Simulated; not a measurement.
**C₅HBClF₇O₂: a spread of methods and bases**

Aim: run C₅HBClF₇O₂ under a spread of inputs, and see what each costs and gives.

The runs use an electronic-structure code, Gaussian basis; the settings change from run to run.

### 1 The geometry

The structure was relaxed beforehand with PBE0-D4 in a triple-zeta def2 set.

SMILES `F[B-]1(Cl)OC(C(F)(F)F)=CC(C(F)(F)F)=[O+]1`, 17 atoms, charge 0, spin multiplicity 1.

Atoms are counted from 1 here; the program's logs count them from 0.

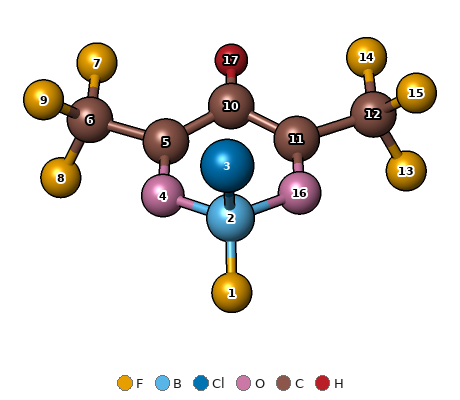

The structure; colours as in the key; atoms are numbered from 1 in the order of the file.

### 2 BLYP/def2-TZVPP

This run has coordinates scaled by 0.92, D4 dispersion.

Input file in.yaml:

```yaml
crystal:
  periodic: [false, false, false]
  atoms:
    - {symbol: F, position_ang: [-1.903285, -1.960546, -1.011057]}
    - {symbol: B, position_ang: [-1.316984, -1.365210, -0.107918]}
    - {symbol: Cl, position_ang: [-1.721334, -1.808458, 1.450872]}
    - {symbol: O, position_ang: [-1.558166, 0.006933, -0.242424]}
    - {symbol: C, position_ang: [-0.731313, 0.792620, -0.009023]}
    - {symbol: C, position_ang: [-1.192827, 2.121726, -0.010433]}
    - {symbol: F, position_ang: [-0.282552, 2.899942, 0.240749]}
    - {symbol: F, position_ang: [-1.651974, 2.399898, -1.106861]}
    - {symbol: F, position_ang: [-2.065299, 2.258569, 0.830307]}
    - {symbol: C, position_ang: [0.493858, 0.511085, 0.188066]}
    - {symbol: C, position_ang: [0.818452, -0.699573, -0.031301]}
    - {symbol: C, position_ang: [2.163945, -1.109860, -0.060222]}
    - {symbol: F, position_ang: [2.443995, -1.533073, -1.170661]}
    - {symbol: F, position_ang: [2.910424, -0.176297, 0.201584]}
    - {symbol: F, position_ang: [2.345652, -1.995200, 0.758108]}
    - {symbol: O, position_ang: [0.061140, -1.552157, -0.265853]}
    - {symbol: H, position_ang: [1.168790, 1.209138, 0.383141]}
basis:
  gaussian: {orbitals: def2-TZVPP}
hamiltonian: {xc: {name: BLYP}, dispersion: d4}
output: {forces: true}
```

On the command line:

```bash
> dft run in.yaml --threads 11 --pin off --events-out ev --progress --plain --max-ram 174080MiB --backend cuda --devices 0, --max-vram 75GiB
```

What it wrote:

```text
Functional definition: BLYP
  name "BLYP"
  cite "Becke, Phys. Rev. A 38, 3098 (1988) doi:10.1103/PhysRevA.38.3098"
  cite "Lee, Yang & Parr, Phys. Rev. B 37, 785 (1988) doi:10.1103/PhysRevB.37.785"
  parameter beta = 0.0042
  parameter a = 0.04918
  parameter b = 0.132
  parameter c = 0.2533
  parameter d = 0.349
  exchange = b88_x(beta = beta)
  correlation = lyp_c(a = a, b = b, c = c, d = d)
2816 factors; their error is unknown
mean field evaluation 1: about -41498.1946 eV, gradient 1.1e2 eV
mean field evaluation 2: about -41476.3607 eV, gradient 1.5e2 eV
mean field evaluation 4: about -41516.5480 eV, gradient 1.6e1 eV
mean field evaluation 8: about -41516.9931 eV, gradient 4.2e-1 eV
mean field evaluation 16: about -41516.9416 eV, gradient 1.0e-2 eV
mean field -41516.94162669 eV, -1525.7194635871 hartree, gradient 4.0e-5 eV, S^2 0.000000; 0 other end points of the search recorded, 0 dependent functions left out
the calculation of the forces begins
reference -41516.94203228 eV, -1525.7194784922 hartree; 66, 66 occupied and 455, 455 virtual orbitals, 2816 factors
Total energy: -41518.34761912 eV, -1525.7711328558 hartree
Atom 0 at    -1.903285    -1.960546    -1.011057 Å, force    -4.318852    -4.390575    -6.345172 eV/Å
Atom 1 at    -1.316984    -1.365210    -0.107918 Å, force     0.893463     0.901561     1.718229 eV/Å
Atom 2 at    -1.721334    -1.808458     1.450872 Å, force    -1.486341    -1.624481     5.368766 eV/Å
Atom 3 at    -1.558166     0.006933    -0.242424 Å, force    -8.165773    -3.134900    -2.455832 eV/Å
Atom 4 at    -0.731313     0.792620    -0.009023 Å, force     1.441424     4.585745     0.847554 eV/Å
Atom 5 at    -1.192827     2.121726    -0.010433 Å, force     1.523742    -2.680401     0.064760 eV/Å
Atom 6 at    -0.282552     2.899942     0.240749 Å, force     7.266110     6.218209     2.014961 eV/Å
Atom 7 at    -1.651974     2.399898    -1.106861 Å, force    -3.704463     2.061962    -8.993932 eV/Å
Atom 8 at    -2.065299     2.258569     0.830307 Å, force    -7.108864     0.879422     6.927907 eV/Å
Atom 9 at     0.493858     0.511085     0.188066 Å, force     2.709177     2.784978     1.873832 eV/Å
Atom 10 at     0.818452    -0.699573    -0.031301 Å, force     4.540091     1.602025     0.808446 eV/Å
Atom 11 at     2.163945    -1.109860    -0.060222 Å, force    -2.735354     1.417590     0.135744 eV/Å
Atom 12 at     2.443995    -1.533073    -1.170661 Å, force     2.073492    -3.417800    -9.102107 eV/Å
Atom 13 at     2.910424    -0.176297     0.201584 Å, force     5.964780     7.451819     2.100921 eV/Å
Atom 14 at     2.345652    -1.995200     0.758108 Å, force     1.247970    -7.226471     6.751068 eV/Å
Atom 15 at     0.061140    -1.552157    -0.265853 Å, force    -2.862816    -8.243659    -2.533137 eV/Å
Atom 16 at     1.168790     1.209138     0.383141 Å, force     2.722213     2.814977     0.817991 eV/Å
Dipole moment:     0.533627     0.554871    -0.047864 e Å
```

Run time: 2.7 s. Hardware: 1 × H100 with 11 threads of AMD EPYC 7R13, shared host; peak host memory 1.1 GiB.

Largest force 9.968 eV/Å, dipole 3.70 D.

### 3 wB97X/def2-SVPD

This run has a grid of angular degree 11.

Input file in.yaml:

```yaml
crystal:
  periodic: [false, false, false]
  atoms:
    - {symbol: F, position_ang: [-2.068788, -2.131028, -1.098975]}
    - {symbol: B, position_ang: [-1.431505, -1.483924, -0.117302]}
    - {symbol: Cl, position_ang: [-1.871016, -1.965716, 1.577035]}
    - {symbol: O, position_ang: [-1.693659, 0.007536, -0.263505]}
    - {symbol: C, position_ang: [-0.794906, 0.861544, -0.009808]}
    - {symbol: C, position_ang: [-1.296551, 2.306224, -0.011340]}
    - {symbol: F, position_ang: [-0.307122, 3.152111, 0.261683]}
    - {symbol: F, position_ang: [-1.795624, 2.608585, -1.203109]}
    - {symbol: F, position_ang: [-2.244890, 2.454966, 0.902508]}
    - {symbol: C, position_ang: [0.536803, 0.555527, 0.204420]}
    - {symbol: C, position_ang: [0.889622, -0.760405, -0.034023]}
    - {symbol: C, position_ang: [2.352115, -1.206370, -0.065459]}
    - {symbol: F, position_ang: [2.656516, -1.666384, -1.272458]}
    - {symbol: F, position_ang: [3.163504, -0.191628, 0.219113]}
    - {symbol: F, position_ang: [2.549621, -2.168696, 0.824031]}
    - {symbol: O, position_ang: [0.066456, -1.687127, -0.288970]}
    - {symbol: H, position_ang: [1.270424, 1.314281, 0.416458]}
basis:
  gaussian: {orbitals: def2-SVPD, final_grid: {core_spheres: 5, valence_spheres: 4, degree: 11}}
hamiltonian: {xc: {name: wB97X}}
output: {forces: true}
```

The command is unchanged.

What it wrote:

```text
Functional definition: wB97X
  name "wB97X"
  cite "Chai & Head-Gordon, J. Chem. Phys. 128, 084106 (2008) doi:10.1063/1.2834918"
  cite "Becke, J. Chem. Phys. 107, 8554 (1997) doi:10.1063/1.475007"
  parameter omega = 0.3/bohr
  parameter cx = 0.157706
  parameter cx1 = 0.726479
  parameter cx2 = 1.04760
  parameter cx3 = -5.70635
  parameter cx4 = 13.2794
  parameter css1 = -4.33879
  parameter css2 = 18.2308
  parameter css3 = -31.7430
  parameter css4 = 17.2901
  parameter cos1 = 2.37031
  parameter cos2 = -11.3995
  parameter cos3 = 6.58405
  parameter cos4 = -3.78132
  # The coefficients of nought are those of the uniform gas.
  exchange = spin_sum(e_x_unif_sr(omega)*poly(b97_u_x, 1 - cx, cx1, cx2, cx3, cx4)) + cx*exact_x_sr(omega)
      + exact_x_lr(omega)
  correlation = spin_sum(e_c_pw_same_spin*poly(b97_u_same, 1, css1, css2, css3, css4))
      + integral(e_c_pw_opposite_spin*poly(b97_u_opposite, 1, cos1, cos2, cos3, cos4))
3009 factors; their error is unknown
981 factors; integrals over basis functions are off by at most 2.1e-5 eV
mean field evaluation 1: about -41474.1799 eV, gradient 8.3e1 eV
mean field evaluation 2: about -41473.3724 eV, gradient 9.3e1 eV
mean field evaluation 4: about -41485.8686 eV, gradient 4.3e0 eV
mean field evaluation 8: about -41485.9113 eV, gradient 1.4e-1 eV
mean field evaluation 16: about -41485.9415 eV, gradient 1.0e-3 eV
mean field -41485.94153278 eV, -1524.5802311484 hartree, gradient 5.0e-5 eV, S^2 0.000000; 0 other end points of the search recorded, 0 dependent functions left out
the calculation of the forces begins
reference -41485.94144699 eV, -1524.5802279957 hartree; 66, 66 occupied and 296, 296 virtual orbitals, 3009 factors
Total energy: -41485.94144699 eV, -1524.5802279957 hartree
Atom 0 at    -2.068788    -2.131028    -1.098975 Å, force    -0.253019    -0.258550    -0.302068 eV/Å
Atom 1 at    -1.431505    -1.483924    -0.117302 Å, force     0.039306     0.039816     0.091121 eV/Å
Atom 2 at    -1.871016    -1.965716     1.577035 Å, force    -0.055738    -0.062280     0.224564 eV/Å
Atom 3 at    -1.693659     0.007536    -0.263505 Å, force    -0.002337     0.094466    -0.021677 eV/Å
Atom 4 at    -0.794906     0.861544    -0.009808 Å, force    -0.135186     0.101305     0.012030 eV/Å
Atom 5 at    -1.296551     2.306224    -0.011340 Å, force    -0.137679    -0.020560     0.105413 eV/Å
Atom 6 at    -0.307122     3.152111     0.261683 Å, force     0.231847     0.132579     0.073543 eV/Å
Atom 7 at    -1.795624     2.608585    -1.203109 Å, force    -0.105276     0.046591    -0.281728 eV/Å
Atom 8 at    -2.244890     2.454966     0.902508 Å, force    -0.102238    -0.012026     0.065328 eV/Å
Atom 9 at     0.536803     0.555527     0.204420 Å, force    -0.061142    -0.064435     0.020212 eV/Å
Atom 10 at     0.889622    -0.760405    -0.034023 Å, force     0.106594    -0.130494     0.006139 eV/Å
Atom 11 at     2.352115    -1.206370    -0.065459 Å, force    -0.015578    -0.151919     0.101475 eV/Å
Atom 12 at     2.656516    -1.666384    -1.272458 Å, force     0.049029    -0.095708    -0.284754 eV/Å
Atom 13 at     3.163504    -0.191628     0.219113 Å, force     0.127990     0.239142     0.077143 eV/Å
Atom 14 at     2.549621    -2.168696     0.824031 Å, force    -0.011089    -0.098392     0.063039 eV/Å
Atom 15 at     0.066456    -1.687127    -0.288970 Å, force     0.092851     0.000858    -0.022127 eV/Å
Atom 16 at     1.270424     1.314281     0.416458 Å, force     0.231666     0.239607     0.072347 eV/Å
Dipole moment:     0.641569     0.666778    -0.040513 e Å
```

Run time: 2.6 s. Hardware: 1 × H100 with 11 threads of AMD EPYC 7R13, shared host; peak host memory 1.2 GiB.

Largest force 0.471 eV/Å, dipole 4.45 D.

### 4 BLYP/def2-TZVP

Set apart from the defaults: a point charge of 0.50 e beside it, D4 dispersion.

in.yaml, as its differences from that of step 3:

```diff
@@ -21,4 +21,3 @@
 basis:
-  gaussian: {orbitals: def2-SVPD, final_grid: {core_spheres: 5, valence_spheres: 4, degree: 11}}
-hamiltonian: {xc: {name: wB97X}}
-output: {forces: true}
+  gaussian: {orbitals: def2-TZVP, point_charges: [{charge: 0.50, position_ang: [5.862, -0.668, -0.214]}]}
+hamiltonian: {xc: {name: BLYP}, dispersion: d4}
```

Same command.

What it wrote:

```text
Functional definition: BLYP
  name "BLYP"
  cite "Becke, Phys. Rev. A 38, 3098 (1988) doi:10.1103/PhysRevA.38.3098"
  cite "Lee, Yang & Parr, Phys. Rev. B 37, 785 (1988) doi:10.1103/PhysRevB.37.785"
  parameter beta = 0.0042
  parameter a = 0.04918
  parameter b = 0.132
  parameter c = 0.2533
  parameter d = 0.349
  exchange = b88_x(beta = beta)
  correlation = lyp_c(a = a, b = b, c = c, d = d)
2763 factors; their error is unknown
mean field evaluation 1: about -41510.9550 eV, gradient 9.6e1 eV
mean field evaluation 2: about -41485.8178 eV, gradient 1.6e2 eV
mean field evaluation 4: about -41524.5899 eV, gradient 1.5e1 eV
mean field evaluation 8: about -41525.0547 eV, gradient 3.2e-1 eV
mean field evaluation 16: about -41525.0083 eV, gradient 2.7e-3 eV
mean field -41525.00829588 eV, -1526.0159082119 hartree, gradient 8.3e-5 eV, S^2 0.000000; 0 other end points of the search recorded, 0 dependent functions left out
reference -41525.00872083 eV, -1526.0159238287 hartree; 66, 66 occupied and 442, 442 virtual orbitals, 2763 factors
Total energy: -41526.28138605 eV, -1526.0626934128 hartree
```

It took 2.2 s on 1 × H100 with 11 threads of AMD EPYC 7R13, shared host; peak host memory 1.1 GiB.

### 5 wB97/STO-3G

Set apart from the defaults: a point charge of 0.50 e beside it, the search for lower states set to off.

in.yaml, as its differences from that of step 4:

```diff
@@ -21,3 +21,4 @@
 basis:
-  gaussian: {orbitals: def2-TZVP, point_charges: [{charge: 0.50, position_ang: [5.862, -0.668, -0.214]}]}
-hamiltonian: {xc: {name: BLYP}, dispersion: d4}
+  gaussian: {orbitals: STO-3G, point_charges: [{charge: 0.50, position_ang: [7.519, 0.882, -0.197]}]}
+hamiltonian: {xc: {name: wB97}}
+scf: {lower_state_search: off}
```

On the command line:

```bash
> dft run in.yaml --threads 11 --pin off --events-out ev --progress --plain --max-ram 174080MiB --backend cpu
```

What it wrote:

```text
Functional definition: wB97
  name "wB97"
  cite "Chai & Head-Gordon, J. Chem. Phys. 128, 084106 (2008) doi:10.1063/1.2834918"
  cite "Becke, J. Chem. Phys. 107, 8554 (1997) doi:10.1063/1.475007"
  parameter omega = 0.4/bohr
  parameter cx1 = 1.13116
  parameter cx2 = -2.74915
  parameter cx3 = 12.0900
  parameter cx4 = -5.71642
  parameter css1 = -2.55352
  parameter css2 = 11.8926
  parameter css3 = -26.9452
  parameter css4 = 17.0927
  parameter cos1 = 3.99051
  parameter cos2 = -17.0066
  parameter cos3 = 1.07292
  parameter cos4 = 8.88211
  # The coefficients of nought are those of the uniform gas.
  exchange = spin_sum(e_x_unif_sr(omega)*poly(b97_u_x, 1, cx1, cx2, cx3, cx4)) + exact_x_lr(omega)
  correlation = spin_sum(e_c_pw_same_spin*poly(b97_u_same, 1, css1, css2, css3, css4))
      + integral(e_c_pw_opposite_spin*poly(b97_u_opposite, 1, cos1, cos2, cos3, cos4))
these checks for a lower state are left out or cut short: stability, starts, cluster_reference, orbital_swaps, neighbouring_geometries, increment
1238 factors; integrals over basis functions are off by at most 4.9e-5 eV
438 factors; integrals over basis functions are off by at most 1.1e-6 eV
mean field evaluation 1: about -40960.7353 eV, gradient 6.2e1 eV
mean field evaluation 2: about -40968.9497 eV, gradient 4.4e1 eV
mean field evaluation 4: about -40973.5693 eV, gradient 2.8e0 eV
mean field evaluation 8: about -40973.3540 eV, gradient 1.1e-1 eV
mean field evaluation 16: about -40973.3541 eV, gradient 5.1e-5 eV
mean field -40973.35405967 eV, -1505.7429889560 hartree, gradient 1.8e-6 eV, S^2 0.000000; 0 other end points of the search recorded, 0 dependent functions left out
reference -40973.35405446 eV, -1505.7429887646 hartree; 66, 66 occupied and 19, 19 virtual orbitals, 1238 factors
Total energy: -40973.35405446 eV, -1505.7429887646 hartree
Checks for a lower state left out: stability, starts, cluster_reference, orbital_swaps, neighbouring_geometries, increment
```

Wall time 1.1 s (11 threads of AMD EPYC 7R13, shared host).

### 6 SVWN5/aug-pcseg-2

Options: a grid of angular degree 47, high accuracy, the search for lower states set to full.

in.yaml, as its differences from that of step 5:

```diff
@@ -21,4 +21,6 @@
 basis:
-  gaussian: {orbitals: STO-3G, point_charges: [{charge: 0.50, position_ang: [7.519, 0.882, -0.197]}]}
-hamiltonian: {xc: {name: wB97}}
-scf: {lower_state_search: off}
+  gaussian: {orbitals: aug-pcseg-2, final_grid: {core_spheres: 20, valence_spheres: 16, degree: 47}}
+hamiltonian: {xc: {name: SVWN5}}
+accuracy: high
+scf: {lower_state_search: full}
+output: {forces: true}
```

On the command line:

```bash
> dft run in.yaml --threads 11 --pin off --events-out ev --progress --plain --max-ram 174080MiB --backend cuda --devices 0, --max-vram 75GiB
```

What it wrote:

```text
Functional definition: SVWN5
  name "SVWN5"
  cite "Dirac, Proc. Camb. Phil. Soc. 26, 376 (1930) doi:10.1017/S0305004100016108"
  cite "Slater, Phys. Rev. 81, 385 (1951) doi:10.1103/PhysRev.81.385"
  cite "Vosko, Wilk & Nusair, Can. J. Phys. 58, 1200 (1980) doi:10.1139/p80-159"
  exchange = slater_x
  correlation = vwn5_c
11678 factors; integrals over basis functions are off by at most 2.1e-8 eV
mean field evaluation 1: about -41274.3586 eV, gradient 8.9e1 eV
mean field evaluation 2: about -41274.3515 eV, gradient 8.9e1 eV
mean field evaluation 4: about -41286.6367 eV, gradient 2.9e1 eV
mean field evaluation 8: about -41288.1860 eV, gradient 5.1e-1 eV
mean field evaluation 16: about -41288.1856 eV, gradient 1.6e-3 eV
mean field -41288.18557532 eV, -1517.3128337558 hartree, gradient 6.7e-8 eV, S^2 0.000000; 0 other end points of the search recorded, 0 dependent functions left out
the calculation of the forces begins
reference -41288.18558450 eV, -1517.3128340930 hartree; 66, 66 occupied and 697, 697 virtual orbitals, 11678 factors
Total energy: -41288.18558450 eV, -1517.3128340930 hartree
Atom 0 at    -2.068788    -2.131028    -1.098975 Å, force     0.101275     0.102382     0.163185 eV/Å
Atom 1 at    -1.431505    -1.483924    -0.117302 Å, force     0.040021     0.043613    -0.114986 eV/Å
Atom 2 at    -1.871016    -1.965716     1.577035 Å, force     0.086955     0.093187    -0.213274 eV/Å
Atom 3 at    -1.693659     0.007536    -0.263505 Å, force    -0.183503    -0.412257     0.031845 eV/Å
Atom 4 at    -0.794906     0.861544    -0.009808 Å, force     0.154704     0.443313     0.066457 eV/Å
Atom 5 at    -1.296551     2.306224    -0.011340 Å, force     0.134650    -0.301138    -0.002607 eV/Å
Atom 6 at    -0.307122     3.152111     0.261683 Å, force     0.090447     0.002241     0.019243 eV/Å
Atom 7 at    -1.795624     2.608585    -1.203109 Å, force    -0.046035     0.006143    -0.058041 eV/Å
Atom 8 at    -2.244890     2.454966     0.902508 Å, force    -0.063035    -0.006749     0.034614 eV/Å
Atom 9 at     0.536803     0.555527     0.204420 Å, force    -0.340258    -0.352148    -0.103263 eV/Å
Atom 10 at     0.889622    -0.760405    -0.034023 Å, force     0.438290     0.171521     0.059897 eV/Å
Atom 11 at     2.352115    -1.206370    -0.065459 Å, force    -0.306070     0.122872     0.005351 eV/Å
Atom 12 at     2.656516    -1.666384    -1.272458 Å, force     0.007417    -0.044698    -0.059529 eV/Å
Atom 13 at     3.163504    -0.191628     0.219113 Å, force    -0.000894     0.090190     0.020756 eV/Å
Atom 14 at     2.549621    -2.168696     0.824031 Å, force    -0.004087    -0.063817     0.033227 eV/Å
Atom 15 at     0.066456    -1.687127    -0.288970 Å, force    -0.405416    -0.200344     0.035997 eV/Å
Atom 16 at     1.270424     1.314281     0.416458 Å, force     0.295539     0.305690     0.081129 eV/Å
Dipole moment:     0.570395     0.592391    -0.005520 e Å
```

Wall time 15 s (1 × H100 with 11 threads of AMD EPYC 7R13, shared host); peak host memory 3.5 GiB.

Largest force 0.500 eV/Å, dipole 3.95 D.

### 7 B97M-V/6-31++G**

This run has coordinates scaled by 0.96, density fitting with cc-pVTZ-jkfit, the search for lower states set to off.

Input file in.yaml:

```yaml
crystal:
  periodic: [false, false, false]
  atoms:
    - {symbol: F, position_ang: [-1.986036, -2.045787, -1.055016]}
    - {symbol: B, position_ang: [-1.374245, -1.424567, -0.112610]}
    - {symbol: Cl, position_ang: [-1.796175, -1.887087, 1.513953]}
    - {symbol: O, position_ang: [-1.625913, 0.007235, -0.252965]}
    - {symbol: C, position_ang: [-0.763110, 0.827082, -0.009416]}
    - {symbol: C, position_ang: [-1.244689, 2.213975, -0.010886]}
    - {symbol: F, position_ang: [-0.294837, 3.026027, 0.251216]}
    - {symbol: F, position_ang: [-1.723799, 2.504241, -1.154985]}
    - {symbol: F, position_ang: [-2.155095, 2.356768, 0.866407]}
    - {symbol: C, position_ang: [0.515330, 0.533306, 0.196243]}
    - {symbol: C, position_ang: [0.854037, -0.729989, -0.032662]}
    - {symbol: C, position_ang: [2.258030, -1.158115, -0.062840]}
    - {symbol: F, position_ang: [2.550256, -1.599728, -1.221560]}
    - {symbol: F, position_ang: [3.036964, -0.183963, 0.210349]}
    - {symbol: F, position_ang: [2.447637, -2.081948, 0.791069]}
    - {symbol: O, position_ang: [0.063798, -1.619642, -0.277411]}
    - {symbol: H, position_ang: [1.219607, 1.261710, 0.399800]}
basis:
  gaussian: {orbitals: "6-31++G**", fitting: {mean_field: cc-pVTZ-jkfit}}
hamiltonian: {xc: {name: B97M-V}}
scf: {lower_state_search: off}
```

The command is unchanged.

What it wrote:

```text
Functional definition: B97M-V
  name "B97M-V"
  cite "Mardirossian & Head-Gordon, J. Chem. Phys. 142, 074111 (2015) doi:10.1063/1.4907719"
  cite "Becke, J. Chem. Phys. 107, 8554 (1997) doi:10.1063/1.475007"
  cite "Vydrov & Van Voorhis, J. Chem. Phys. 133, 244103 (2010) doi:10.1063/1.3521275"
  # Of w^i u^j: cxij and so on, Table III.
  parameter cx00 = 1.000
  parameter cx01 = 1.308
  parameter cx02 = 1.901
  parameter cx10 = 0.416
  parameter cx11 = 3.070
  parameter css00 = 1.000
  parameter css02 = -1.855
  parameter css10 = -5.668
  parameter css32 = -20.497
  parameter css42 = -20.364
  parameter cos00 = 1.000
  parameter cos01 = 1.573
  parameter cos03 = -6.298
  parameter cos10 = 2.535
  parameter cos32 = -6.427
  parameter b = 6.0
  parameter c = 0.01
  gx(w, u) = cx00 + cx01*u + cx02*u^2 + (cx10 + cx11*u)*w
  gss(w, u) = css00 + css02*u^2 + css10*w + (css32*w^3 + css42*w^4)*u^2
  gos(w, u) = cos00 + cos01*u + cos03*u^3 + cos10*w + cos32*w^3*u^2
  exchange = spin_sum(e_x_unif_s*gx(b97_w, b97_u_x))
  correlation = spin_sum(e_c_pw_mod_same_spin*gss(b97_w, b97_u_same))
      + integral(e_c_pw_mod_opposite_spin*gos(b97_w_opposite, b97_u_opposite)) + vv10(b, c)
these checks for a lower state are left out or cut short: stability, starts, cluster_reference, orbital_swaps, neighbouring_geometries, increment
1336 factors; integrals over basis functions are off by at most 1.8e-1 eV
mean field evaluation 1: about -41493.0726 eV, gradient 8.1e1 eV
mean field evaluation 2: about -41486.3634 eV, gradient 1.0e2 eV
mean field evaluation 4: about -41504.8402 eV, gradient 8.0e0 eV
mean field evaluation 8: about -41504.9866 eV, gradient 2.4e-1 eV
mean field evaluation 16: about -41504.9867 eV, gradient 1.6e-4 eV
mean field -41504.98670012 eV, -1525.2801281391 hartree, gradient 3.3e-6 eV, S^2 0.000000; 0 other end points of the search recorded, 0 dependent functions left out
reference -41504.98684121 eV, -1525.2801333238 hartree; 66, 66 occupied and 248, 248 virtual orbitals, 1336 factors
Total energy: -41504.98684121 eV, -1525.2801333238 hartree
Checks for a lower state left out: stability, starts, cluster_reference, orbital_swaps, neighbouring_geometries, increment
```

Run time: 1.8 s. Hardware: 1 × H100 with 11 threads of AMD EPYC 7R13, shared host; peak host memory 0.87 GiB.

(Part 1 of 2 ends here.)
